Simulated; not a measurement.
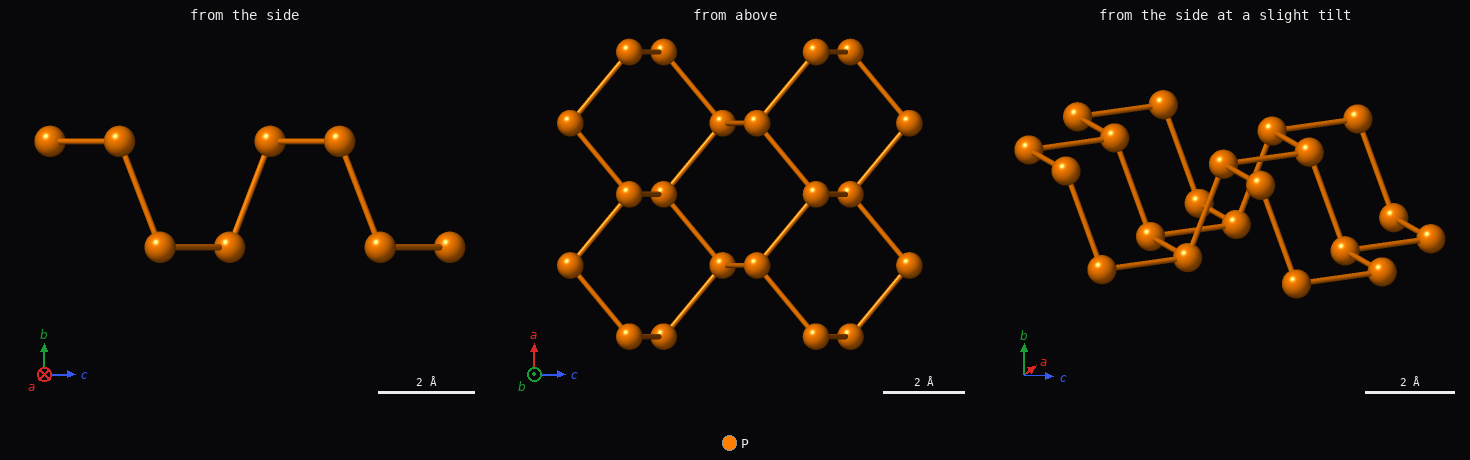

A ball-and-stick picture of a periodic sheet, seen from the side, from above and from the side at a slight tilt. The surface normal points up in side views; the vacuum is left out. 2×2 cells are drawn in the plane, with atoms at the edges repeated.

The cell holds 4 P.

Estimate the thickness.

About 2.2 Å from the lowest to the highest atom.

How are the atomic planes stacked?

Two planes: P / P.

Give the coordination of the atoms.

Each P is bonded to three P in a trigonal pyramidal arrangement at about 2.3 to 2.4 Å. The bonds build P layers parallel to the surface.

The cell started as a structure listed in the Materials Project. The cell was then strained or its atoms displaced on purpose. It went into a calculation with the program.

At this level of theory the run's own cell isn't at rest (forces up to 1.0 eV/Å), so its distances can differ from those at equilibrium, the more so the softer the solid.

Timing: the PBEsol single point behind this (4 atoms in its input) took 6.3 s (wall time) on one thread of Intel Xeon 6975P-C (Granite Rapids), with a peak memory of 0.63 GiB. The host was shared with other jobs. The program was a development build.
